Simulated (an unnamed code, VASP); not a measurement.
## HfS2 in two plane-wave programs

Wanted: the spread between two codes on one cell, functional and k mesh.

Main program and level: unnamed code; plane waves, with VASP 6.6.1 beside it; single point at PBE, single point at RPBE and single point at PBE, spin-orbit coupling.

### Step 1. Set-up

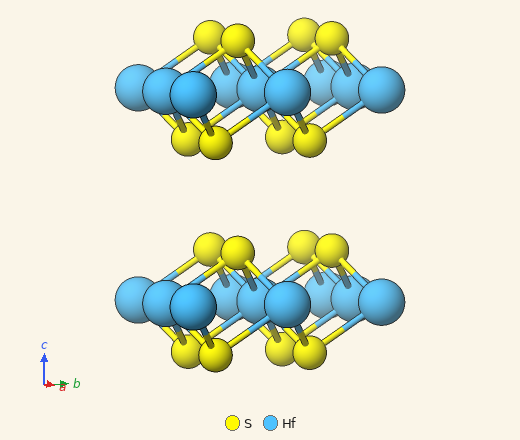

The starting structure, seen from the side, with the c axis up (sulfur yellow, hafnium blue). 2×2×1 cells are drawn. Some periodic images of atoms are drawn too.

The cell holds 6 atoms: 4 S and 2 Hf. Its edges and angles: a = 3.640 Å, b = 3.640 Å, c = 23.914 Å, α = 90.0°, β = 90.0°, γ = 120.0°. It derives from HfS2. Kind sheets cut from a layered crystal; sheets 2. Vacuum lies along c.

Coordinates:

```cif
data_structure
_symmetry_space_group_name_H-M 'P 1'
_symmetry_Int_Tables_number 1
_cell_length_a 3.6397
_cell_length_b 3.6397
_cell_length_c 23.9144
_cell_angle_alpha 90.000
_cell_angle_beta 90.000
_cell_angle_gamma 120.000
_cell_volume 274.35
loop_
_atom_site_label
_atom_site_type_symbol
_atom_site_fract_x
_atom_site_fract_y
_atom_site_fract_z
_atom_site_occupancy
S1 S 0.33333 0.66667 0.68638 1
S2 S 0.66667 0.33333 0.56684 1
S3 S 0.33333 0.66667 0.43316 1
S4 S 0.66667 0.33333 0.31362 1
Hf5 Hf 0.00000 0.00000 0.62661 1
Hf6 Hf 0.00000 0.00000 0.37339 1
```

### Step 2. The unnamed code: single point, PBE

The unnamed code runs on its default PAW (the set named soft_2) files.

A single point gives forces, pressure and levels at one fixed geometry, so differences don't come from the geometry; what else differs is listed under the comparison.

input.yaml

```yaml
crystal:
  lattice:
    - [3.63966418, 0.0, 0.0]
    - [-1.81983209, 3.152041641, 0.0]
    - [0.0, 0.0, 23.9143686843]
  atoms:
    - { symbol: S, position: [0.333333333, 0.666666667, 0.686381016] }
    - { symbol: S, position: [0.666666667, 0.333333333, 0.566837563] }
    - { symbol: S, position: [0.333333333, 0.666666667, 0.433162437] }
    - { symbol: S, position: [0.666666667, 0.333333333, 0.313618984] }
    - { symbol: Hf, position: [0.0, 0.0, 0.62660929] }
    - { symbol: Hf, position: [0.0, 0.0, 0.37339071] }
hamiltonian:
  xc: pbe
  pseudopotentials: { kind: paw }
kpoints:
  mp_grid: { grid: [9, 9, 1] }
scf:
  occupations: { method: gaussian, width: 0.05 }
  n_extra_bands: 5
efield:
  axis: 3
  dipole_correction: true
  ramp_width: 0.04
output:
  forces: true
  eigenvalues: true
```

The run is started by

```bash
$ dft run input.yaml --threads 4 --pin off --max-ram 9216MiB --backend cpu --events-out ev --progress --plain --runs-dir out
```

Numbers of over 12 decimals in the logs are rounded to 6 here.

Log:

```text
scf.n_extra_bands = 5 over 38 filled bands (N_el = 76.0): the run solves 43 bands
Engine: dft, aarch64-unknown-linux-gnu
Pseudopotentials: kind: paw
Pseudopotential: S, paw, valence charge 6, recommended cutoff 420 eV (normal), S.paw
Pseudopotential: Hf, paw, valence charge 26, recommended cutoff 420 eV (normal), Hf.paw
Functional definition: PBE
  parameter kappa = 0.804
  parameter beta = 0.066725
  exchange = pbe_x(kappa = kappa, mu = beta*pi^2/3)
  correlation = pbe_c(beta = beta)
Crystal: 6 atoms, lattice volume = 274.355 Å³
Basis set: ecut = 420 eV, 5275 PW (Γ), exchange–correlation on 50×50×320 points (8 copies of the dense FFT grid, shifted against one another)
Bands: 43, of which v1, the nominal top of the filled ones, is band 38 counted from 1 (37 counted from 0)
Symmetry: 6 space group operations
k-points: 12 of 81 (time reversal used)
Non-local potential: S, projectors of the file, l = 0: 2, l = 1: 2, l = 2: 2
Non-local potential: Hf, projectors of the file, l = 0: 3, l = 1: 2, l = 2: 2, l = 3: 3
PAW form: soft (Blöchl's): semilocal exchange-correlation on the pseudo side does not see the compensation charge
PAW one-centre angular grid: S, 110 points (default); XC on 64 Gauss nodes
PAW one-centre angular grid: Hf, 590 points (default); XC on 64 Gauss nodes
Initial density: superposition of atomic densities (neutral atoms: chi_scale 0, normalization atom), corrected by the library's trained network
Initial wavefunctions: pseudopotential atomic-orbital guess
Functional: x = pbe(κ = 0.804, μ = 0.219515), c = pbe(β = 0.066725)
SCF iter   1: F=—  HF=-35060.384711 eV  |F-HF|=—  |Δ(HF+E_count)|=         —  Δρ=1.11e-3  dr2=5.66e-3  ethr=1.77e-3  p=0.000 e·Å  D=2.88e-15 V/Å  ΔV_dip=-0.00 eV  dr2_dipole=6.63e-9  V_vac-E_F(+/−)=5.70/5.70 eV  ⟨swp⟩=7.8  Hψ=2179  notcnv=0
efield: sawtooth ramp at fractional position 0.9800 (placed from the atoms, in the widest stretch of the axis that holds none; the zero of the levels goes with the place), width 0.0400; the density the first Hamiltonian is built on has a dipole p = 0.000 e·Å; the dipole correction subtracts the counter field D = 2.88e-15 V/Å, which shifts the + side's vacuum level by -0.00 eV against the − side's; the planar-averaged density in the ramp window peaks in size at 4.2e-5 e/Å³
preconditioner: auto → Resta (q_TF=auto, 2.203 Å⁻¹)  ε∞=3.5  [insulator: Δε(μ)=1.284 eV  Ē_g=10.946 eV  σ=0.050 eV  W_gap=1.00  n_scr=58 (ndim 8)  ℏωp=17.4 eV  f_vac=0.510  D(μ)=0.00/eV (n_scr^D=0)  ε∞_Penn≈3.5  vacuum switching on, ρ_ref=8.7e-3 e/Å³]
SCF iter   2: F=—  HF=-35060.385448 eV  |F-HF|=—  |Δ(HF+E_count)|=   7.37e-4  Δρ=6.16e-4  dr2=1.03e-3  ethr=7.45e-6  p=-0.000 e·Å  D=-1.54e-5 V/Å  ΔV_dip=0.00 eV  dr2_dipole=3.18e-10  V_vac-E_F(+/−)=5.73/5.73 eV  ⟨swp⟩=2.7  Hψ=1155  notcnv=0  defer=1
SCF iter   3: F=—  HF=-35060.385897 eV  |F-HF|=—  |Δ(HF+E_count)|=   4.49e-4  Δρ=3.11e-4  dr2=3.11e-4  ethr=1.36e-6  p=-0.000 e·Å  D=-1.22e-5 V/Å  ΔV_dip=0.00 eV  dr2_dipole=9.31e-10  V_vac-E_F(+/−)=5.72/5.72 eV  ⟨swp⟩=2.0  Hψ=634  notcnv=0  defer=1
SCF iter   4: F=—  HF=-35060.386248 eV  |F-HF|=—  |Δ(HF+E_count)|=   3.52e-4  Δρ=5.48e-5  dr2=1.26e-5  ethr=4.09e-7  p=-0.000 e·Å  D=-7.87e-7 V/Å  ΔV_dip=0.00 eV  dr2_dipole=6.32e-11  V_vac-E_F(+/−)=5.73/5.73 eV  ⟨swp⟩=2.2  Hψ=657  notcnv=0  defer=1
SCF iter   5: F=—  HF=-35060.386336 eV  |F-HF|=—  |Δ(HF+E_count)|=   8.79e-5  Δρ=2.74e-5  dr2=2.32e-6  ethr=1.66e-8  p=-0.000 e·Å  D=-2.28e-6 V/Å  ΔV_dip=0.00 eV  dr2_dipole=1.55e-10  V_vac-E_F(+/−)=5.73/5.73 eV  ⟨swp⟩=2.0  Hψ=960  notcnv=0  defer=1
SCF iter   6: F=—  HF=-35060.386337 eV  |F-HF|=—  |Δ(HF+E_count)|=   8.20e-7  Δρ=9.74e-6  dr2=3.45e-7  ethr=3.05e-9  p=0.000 e·Å  D=6.28e-7 V/Å  ΔV_dip=-0.00 eV  dr2_dipole=8.04e-11  V_vac-E_F(+/−)=5.73/5.73 eV  ⟨swp⟩=2.0  Hψ=960  notcnv=0  defer=1
SCF iter   7: F=—  HF=-35060.386337 eV  |F-HF|=—  |Δ(HF+E_count)|=   2.44e-7  Δρ=4.40e-6  dr2=1.13e-7  ethr=1.32e-10  p=-0.000 e·Å  D=-5.51e-7 V/Å  ΔV_dip=0.00 eV  dr2_dipole=1.74e-11  V_vac-E_F(+/−)=5.73/5.73 eV  ⟨swp⟩=11.5  Hψ=2567  notcnv=0
SCF iter   8: F=-35060.386337 eV  HF=-35060.386337 eV  |F-HF|=7.84e-9  |Δ(HF+E_count)|=   1.02e-7  Δρ=1.36e-6  dr2=6.32e-9  ethr=1.32e-10  p=0.000 e·Å  D=2.35e-7 V/Å  ΔV_dip=-0.00 eV  dr2_dipole=5.13e-12  V_vac-E_F(+/−)=5.73/5.73 eV  ⟨swp⟩=4.8  Hψ=1765  notcnv=0
SCF 1 converged in 8 iterations: F = -35060.386337 eV  dr2 = 6.32e-9
  greatest PAW one-centre occupation: 0.999 electrons in one spin orbital (limit 2), on the Hf atom at site 4 (counted from 0), in its partial waves of l = 0
SCF converged after 8 iterations
Free energy (F): -35060.386337 eV
Harris-Foulkes:  -35060.386337 eV  (|F-HF|=7.84e-9)
Internal energy: -35060.386337 eV  (E = F + TS)
E sigma→0 (E₀):  -35060.386337 eV
Fermi energy:    1.736883 eV
Dipole field:    D = -0.000002 V/Å  (p = -0.000004 e·Å, saw-weighted, corrected)
Work function:   Φ+ = 5.7332 eV   Φ− = 5.7331 eV
Levels:          The Fermi level and band energies are counted from a zero that moves with the ramp; work functions are not
--- Per-component energies (eV) ---
  E_band       = -1013.014714
  E_kinetic    = 1268.866927
  E_local      = -69562.804139  (includes V_loc(G=0)·N_el)
  E_nonlocal   = -2373.714115
  E_hartree    = 33852.929246
  E_xc         = -988.180221
  E_vxc        = -881.504375  (∫ρ·V_xc dr)
  E_paw        = -16254.864370  (= ΣΔE_a)
  E_vpaw       = 2830.278869  (= ΣTr[D̂ρ^β])
  E_aug_tail   = 0.000004  (compensation charges beyond the density's cutoff)
  E_efield     = 0.000000  (sawtooth field / dipole correction)
  E_vefield    = 0.000000  (∫n·V_field dr)
  E_ewald      = 18997.380331
  E_smearing   = -0.000000  (= −TS)
  E_closure    = -0.000000  (closes the sum)
  Σ components = -35060.386337   (vs F -35060.386337, Δ=0.00e0)
--- Forces (eV/Å), atoms counted from 1 ---
  atom   1  S      0.00000000    -0.00000000     0.26864538
  atom   2  S      0.00000000     0.00000000    -0.21492694
  atom   3  S      0.00000000    -0.00000000     0.21493119
  atom   4  S      0.00000000     0.00000000    -0.26864354
  atom   5  Hf     0.00000000     0.00000000     0.01744685
  atom   6  Hf    -0.00000000    -0.00000000    -0.01745127
  max |Σ_I F_I| component: 1.67e-6 eV/Å
--- Band table (eV; the first three rows and the last of 12) ---
  k-point 0: bands = [... 34 lower, 1.0450, 1.0450, 1.0893, 1.0893, 3.1377, 3.1377, 3.1526, 3.1526, ... 1 higher]
  k-point 1: bands = [... 34 lower, 0.3300, 0.7145, 0.7709, 0.8320, 3.1460, 3.1673, 3.5549, 3.5676, ... 1 higher]
  k-point 2: bands = [... 34 lower, 0.2218, 0.2881, 0.5141, 0.8098, 2.8577, 2.8955, 4.2645, 4.2818, ... 1 higher]
  k-point 11: bands = [... 34 lower, -0.7766, -0.6825, -0.6825, -0.5781, 3.8057, 3.8870, 4.6720, 4.6720, ... 1 higher]
```

Run time: 3.7 s. Hardware: 4 threads of Arm Neoverse V2, shared host; peak memory 0.62 GiB; 14 s of CPU time.

### Step 3. VASP: single point, PBE

The same cell, functional, mesh and smearing now go to VASP, with its own data sets and cutoff.

Lines of VASP's logs that name or quote its potential files are left out.

INCAR

```
SYSTEM = HfS2
PREC = Normal
ENCUT = 350
EDIFF = 1E-06
NELM = 120
ISMEAR = 0
SIGMA = 0.05
LREAL = .FALSE.
ALGO = Normal
GGA = PE
NBANDS = 22
LORBIT = 11
LWAVE = .FALSE.
LCHARG = .FALSE.
KPAR = 4
IDIPOL = 3
LDIPOL = .TRUE.
DIPOL = 0.5 0.5 0.5
LVHAR = .TRUE.
LVACPOTAV = .TRUE.
NEDOS = 1500
```

POSCAR

```
HfS2
1.0
    3.6396641800      0.0000000000      0.0000000000
   -1.8198320900      3.1520416410      0.0000000000
    0.0000000000      0.0000000000     23.9143686843
S Hf
4 2
Direct
    0.3333333330      0.6666666670      0.6863810160
    0.6666666670      0.3333333330      0.5668375630
    0.3333333330      0.6666666670      0.4331624370
    0.6666666670      0.3333333330      0.3136189840
    0.0000000000      0.0000000000      0.6266092900
    0.0000000000      0.0000000000      0.3733907100
```

KPOINTS

```
Automatic mesh
0
Gamma
9 9 1
0 0 0
```

Potentials, in the order of the species: S and Hf (PBE family, release 64).

The run is started by

```bash
$ mpirun -np 4 vasp_std
```

Log:

```text
[banner, memory and clock lines left out]
running    4 mpi-ranks, on    1 nodes
 distrk:  each k-point on    1 cores,    4 groups
 distr:  one band on    1 cores,    1 groups

 POSCAR found type information on POSCAR S Hf
 POSCAR found :  2 types and       6 ions
 LDA part: xc-table for (Slater+PW92), standard interpolation
 POSCAR, INCAR and KPOINTS ok, starting setup
 FFT: planning ... GRIDC
 FFT: planning ... GRID_SOFT
 FFT: planning ... GRID
 WAVECAR not read
 entering main loop
       N       E                     dE             d eps       ncg     rms          rms(c)
DAV:   1     0.181787551785E+03    0.18179E+03   -0.94748E+03   528   0.820E+02
DAV:   2    -0.253858496319E+02   -0.20717E+03   -0.19869E+03   824   0.186E+02
DAV:   3    -0.489547993894E+02   -0.23569E+02   -0.23308E+02   666   0.727E+01
DAV:   4    -0.496737195357E+02   -0.71892E+00   -0.71498E+00   698   0.150E+01
DAV:   5    -0.497033346729E+02   -0.29615E-01   -0.29595E-01   700   0.287E+00    0.214E+01
DAV:   6    -0.462416197580E+02    0.34617E+01   -0.93583E+00   624   0.116E+01    0.128E+01
DAV:   7    -0.459048696486E+02    0.33675E+00   -0.17420E+00   760   0.588E+00    0.279E+00
DAV:   8    -0.458884032876E+02    0.16466E-01   -0.14403E-01   690   0.190E+00    0.132E+00
DAV:   9    -0.458857829894E+02    0.26203E-02   -0.51452E-03   660   0.442E-01    0.765E-01
DAV:  10    -0.458842456002E+02    0.15374E-02   -0.33937E-03   640   0.307E-01    0.209E-01
DAV:  11    -0.458840861303E+02    0.15947E-03   -0.62950E-04   678   0.121E-01    0.726E-02
DAV:  12    -0.458840417367E+02    0.44394E-04   -0.80099E-05   660   0.442E-02    0.590E-02
DAV:  13    -0.458840562041E+02   -0.14467E-04   -0.26382E-04   612   0.668E-02    0.404E-02
DAV:  14    -0.458840717380E+02   -0.15534E-04   -0.11059E-05   688   0.191E-02    0.230E-02
DAV:  15    -0.458841278987E+02   -0.56161E-04   -0.66532E-06   600   0.112E-02    0.727E-03
DAV:  16    -0.458842317178E+02   -0.10382E-03   -0.19237E-05   582   0.165E-02    0.208E-02
DAV:  17    -0.458842735384E+02   -0.41821E-04   -0.62060E-06   584   0.886E-03    0.873E-03
DAV:  18    -0.458842838880E+02   -0.10350E-04   -0.44721E-06   546   0.889E-03    0.123E-02
DAV:  19    -0.458842930806E+02   -0.91926E-05   -0.54018E-07   394   0.410E-03    0.665E-03
DAV:  20    -0.458843258021E+02   -0.32722E-04   -0.18745E-06   436   0.570E-03    0.536E-03
DAV:  21    -0.458843435296E+02   -0.17727E-04   -0.79165E-07   408   0.336E-03    0.200E-03
DAV:  22    -0.458843492732E+02   -0.57436E-05   -0.22922E-07   356   0.172E-03    0.333E-03
DAV:  23    -0.458843532921E+02   -0.40188E-05   -0.30302E-07   372   0.154E-03    0.651E-04
DAV:  24    -0.458843537856E+02   -0.49357E-06   -0.48329E-08   288   0.925E-04
|                                                                             |
|           W    W    AA    RRRRR   N    N  II  N    N   GGGG   !!!           |
|           W    W   A  A   R    R  NN   N  II  NN   N  G    G  !!!           |
|           W    W  A    A  R    R  N N  N  II  N N  N  G       !!!           |
|           W WW W  AAAAAA  RRRRR   N  N N  II  N  N N  G  GGG   !            |
|           WW  WW  A    A  R   R   N   NN  II  N   NN  G    G                |
|           W    W  A    A  R    R  N    N  II  N    N   GGGG   !!!           |
|                                                                             |
|     Did not find any points to average over, which means that no vacuum     |
|     field-free region was found. Please increase the size of  your cell     |
|     in the dimension of the dipole correction to obtain accurate            |
|     workfunction values.                                                    |
|                                                                             |

   1 F= -.45884354E+02 E0= -.45884354E+02  d E =-.106101E-10
```

Parts of OUTCAR (step 3):

```text
ion  position               nearest neighbor table
   1  0.333  0.667  0.686-   5 2.54   5 2.54   5 2.54
   2  0.667  0.333  0.567-   5 2.54   5 2.54   5 2.54
   3  0.333  0.667  0.433-   6 2.54   6 2.54   6 2.54
   4  0.667  0.333  0.314-   6 2.54   6 2.54   6 2.54
   5  0.000  0.000  0.627-   1 2.54   1 2.54   1 2.54   2 2.54   2 2.54   2 2.54
   6  0.000  0.000  0.373-   4 2.54   4 2.54   4 2.54   3 2.54   3 2.54   3 2.54

  LATTYP: Found a hexagonal cell.
 ALAT       =     3.6396641800
 C/A-ratio  =     6.5704876883

 Subroutine GETGRP returns: Found 12 space group operations
 (whereof 12 operations were pure point group operations)

The static configuration has the point symmetry D_3d.

 Found     12 irreducible k-points:

   k-points           NKPTS =     12   k-points in BZ     NKDIM =     12   number of bands    NBANDS=     22

   dimension x,y,z NGX =    18 NGY =   18 NGZ =  112
   dimension x,y,z NGXF=    36 NGYF=   36 NGZF=  224

   ENCUT  =  350.0 eV  25.72 Ry    5.07 a.u.   5.55  5.55 36.48*2*pi/ulx,y,z

   NELECT =      32.0000    total number of electrons

 k-points in reciprocal lattice and weights: Automatic mesh
   0.00000000  0.00000000  0.00000000       0.012
   0.11111111  0.00000000  0.00000000       0.074
   0.22222222  0.00000000  0.00000000       0.074
   0.33333333  0.00000000  0.00000000       0.074
   0.44444444  0.00000000  0.00000000       0.074
   0.11111111  0.11111111  0.00000000       0.074
   0.22222222  0.11111111  0.00000000       0.148
   0.33333333  0.11111111  0.00000000       0.148
   0.44444444  0.11111111  0.00000000       0.074
   0.22222222  0.22222222  0.00000000       0.074
   0.33333333  0.22222222  0.00000000       0.148
   0.33333333  0.33333333  0.00000000       0.025

 dipolmoment           0.000000      0.000000      0.000000 electrons x Angstroem

 average (electrostatic) potential at core
       1 -92.0047       2 -92.0250       3 -92.0250       4 -92.0047       5 -43.0415
       6 -43.0415

 E-fermi :  -1.4660

 k-point     1 :       0.0000    0.0000    0.0000
  band No.  band energies     occupation
    ...
     12      -2.1050      2.00000
     13      -1.7224      2.00000
     14      -1.7224      2.00000
     15      -1.6781      2.00000
     16      -1.6781      2.00000
     17       0.3575      0.00000
     18       0.3575      0.00000
     19       0.3721      0.00000
     20       0.3721      0.00000
     21       1.1132      0.00000
    ...

 k-point     2 :       0.1111    0.0000    0.0000
  band No.  band energies     occupation
    ...
     12      -2.5442      2.00000
     13      -2.4341      2.00000
     14      -2.0503      2.00000
     15      -1.9939      2.00000
     16      -1.9334      2.00000
     17       0.3668      0.00000
     18       0.3874      0.00000
     19       0.7723      0.00000
     20       0.7848      0.00000
     21       1.3567      0.00000
    ...

 k-point     3 :       0.2222    0.0000    0.0000
  band No.  band energies     occupation
    ...
     12      -3.7404      2.00000
     13      -2.5388      2.00000
     14      -2.4726      2.00000
     15      -2.2466      2.00000
     16      -1.9525      2.00000
     17       0.0811      0.00000
     18       0.1182      0.00000
     19       1.4763      0.00000
     20       1.4933      0.00000
     21       1.8239      0.00000
    ...

  Total        0.4534044      0.4534044      1.2069704     -0.0000000      0.0000000      0.0000000
  in kB        2.6477937      2.6477937      7.0484726     -0.0000000      0.0000000      0.0000000
  external PRESSURE =       4.1146867 kB  Pullay stress =       0.0000000 kB

  energy-cutoff  :      350.00
  volume of cell :      274.35
      direct lattice vectors                 reciprocal lattice vectors
     3.639664180  0.000000000  0.000000000     0.274750623  0.158627346  0.000000000
    -1.819832090  3.152041641  0.000000000     0.000000000  0.317254692  0.000000000
     0.000000000  0.000000000 23.914368684     0.000000000  0.000000000  0.041815864

 POSITION                                       TOTAL-FORCE (eV/Angst)
 -----------------------------------------------------------------------------------
     -0.00000      2.10136     16.41437         0.000000      0.000000      0.169750
      1.81983      1.05068     13.55556        -0.000000      0.000000     -0.118674
     -0.00000      2.10136     10.35881         0.000000      0.000000      0.118674
      1.81983      1.05068      7.50000        -0.000000     -0.000000     -0.169750
      0.00000      0.00000     14.98497         0.000000     -0.000000      0.018712
      0.00000      0.00000      8.92940        -0.000000      0.000000     -0.018712
 -----------------------------------------------------------------------------------
    total drift:                               -0.000000     -0.000000     -0.000000

  FREE ENERGIE OF THE ION-ELECTRON SYSTEM (eV)
  ---------------------------------------------------
  free  energy   TOTEN  =       -45.8843537856 eV

  energy  without entropy=      -45.8843537856  energy(sigma->0) =      -45.88435379

 vacuum level on the upper side and lower side of the slab         4.714         4.714

 total charge
# of ion       s       p       d       tot
------------------------------------------
    1        1.341   2.430   0.000   3.771
    2        1.342   2.429   0.000   3.771
    3        1.342   2.429   0.000   3.771
    4        1.341   2.430   0.000   3.771
    5        0.490   0.648   1.931   3.069
    6        0.490   0.648   1.931   3.069
--------------------------------------------------
tot          6.345  11.014   3.861  21.221

[... 3 further parts left out ...]
```

### Step 4. Differences

Known differences besides the PAW data sets themselves: the data sets hold 76 valence electrons in the unnamed code (default PAW (the set named soft_2) files) and 32 in VASP; the cutoff is 420 eV in the unnamed code and 350 eV in VASP (PREC = Normal); VASP leaves aspherical gradient terms in its spheres out (LASPH is not set), the unnamed code keeps them. Total energies have different zeros and are not compared.

The two programs side by side:

| quantity | unnamed code | VASP | difference |
| --- | --- | --- | --- |
| gap on the k mesh (eV) | 1.297 | 1.293 | +0.005 |

Forces (eV/Å; atoms numbered as in POSCAR):

| atom | unnamed code x, y, z | VASP x, y, z |
| --- | --- | --- |
| S1 | 0.000, 0.000, 0.269 | 0.000, 0.000, 0.170 |
| S2 | 0.000, 0.000, -0.215 | 0.000, 0.000, -0.119 |
| S3 | 0.000, 0.000, 0.215 | 0.000, 0.000, 0.119 |
| S4 | 0.000, 0.000, -0.269 | 0.000, 0.000, -0.170 |
| Hf5 | 0.000, 0.000, 0.017 | 0.000, 0.000, 0.019 |
| Hf6 | 0.000, 0.000, -0.017 | 0.000, 0.000, -0.019 |

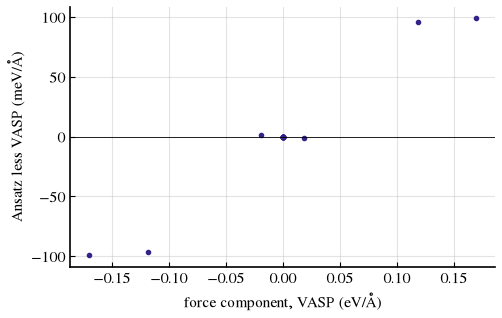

Difference of the force components against their size.

The forces differ by 46 meV/Å r.m.s., which is 66.4 % of the r.m.s. force of 0.07 eV/Å (both taken over all components).

### Step 5. Further runs

The difference is large enough to ask for its cause, so further runs change the set-up of one program at a time, as the table lists.

| run | r.m.s. force difference (meV/Å) |
| --- | --- |
| as above | 46 |
| unnamed code's larger PAW set (cutoff 620 eV) | 50 |
| norm-conserving potentials (cutoff 1143 eV) | 46 |

Wall times of the further runs, in the table's order: the unnamed code 8.9 s and the unnamed code 20 s, on 4 threads of Arm Neoverse V2, shared host.

(Continued in part 2 of 2.)

[Lines on the potential files, build, host, timing and source positions are cut from VASP's logs without a mark.]

[Logs are printed without paths, hosts, clocks, repeated set-up lines and the standing remarks that a program may print on its own settings, such as how far it seeks lower states.]

[Hosts, paths, dates, database ids (printed as entryN), source tags and the programs' standing remarks are cut or masked in the printed files.]
